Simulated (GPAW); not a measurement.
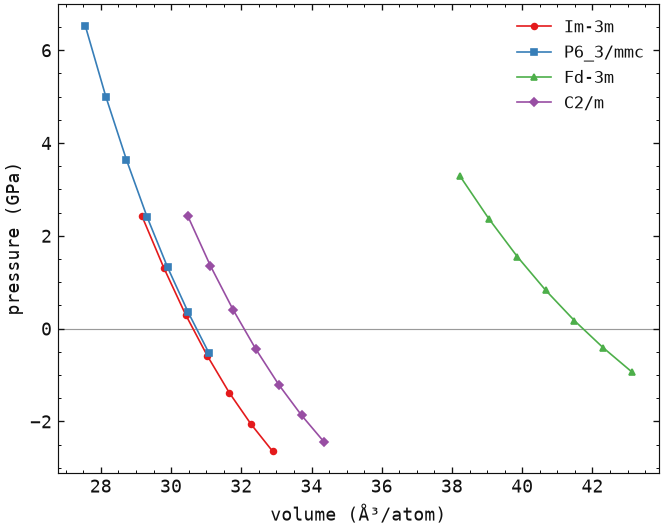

The plot gives the computed pressure against volume, with one curve for each structure, for Pb.

Calculation (GPAW 26.7.0): PAW DFT in plane waves, on a grid or in atomic orbitals, no spin polarisation; energies at scaled volumes of the given cell, shape and fractions fixed, counted from the fit's minimum, third-order Birch-Murnaghan fit. Level: r2SCAN.

- occupations: Fermi–Dirac
- smearing width: 0.05 eV
- potentials: GPAW PAW data sets (gpaw data 1.2.1)
- wave cutoff: 600 eV

Settings that differ: Im-3m: k mesh 9×9×9; P6_3/mmc: k mesh 7×7×4; Fd-3m: k mesh 7×7×7; C2/m: k mesh 6×6×3.

> Order the curves by fitted equilibrium volume, smallest first.

Im-3m 30.617, P6_3/mmc 30.724, C2/m 32.068, Fd-3m 41.725 Å³/atom.

> Order the curves by fitted bulk modulus, smallest first.

Fd-3m 30.3, C2/m 42.2, Im-3m 44.7, P6_3/mmc 45.7 GPa.

Note: coarse k mesh (C2/m); the fit and the printed pressures don't fully agree, or the minimum lies near the end of the range; spin-orbit coupling left out, heavy elements.

Timing: 4 timed runs behind this (r2SCAN equation of state) took 2 to 11 min of wall time each, on 1 to 4 threads or MPI ranks of Arm Neoverse V2 or Intel Xeon at 2.5 GHz (Skylake/Cascade Lake). The hosts were shared with other jobs, which can slow a run.
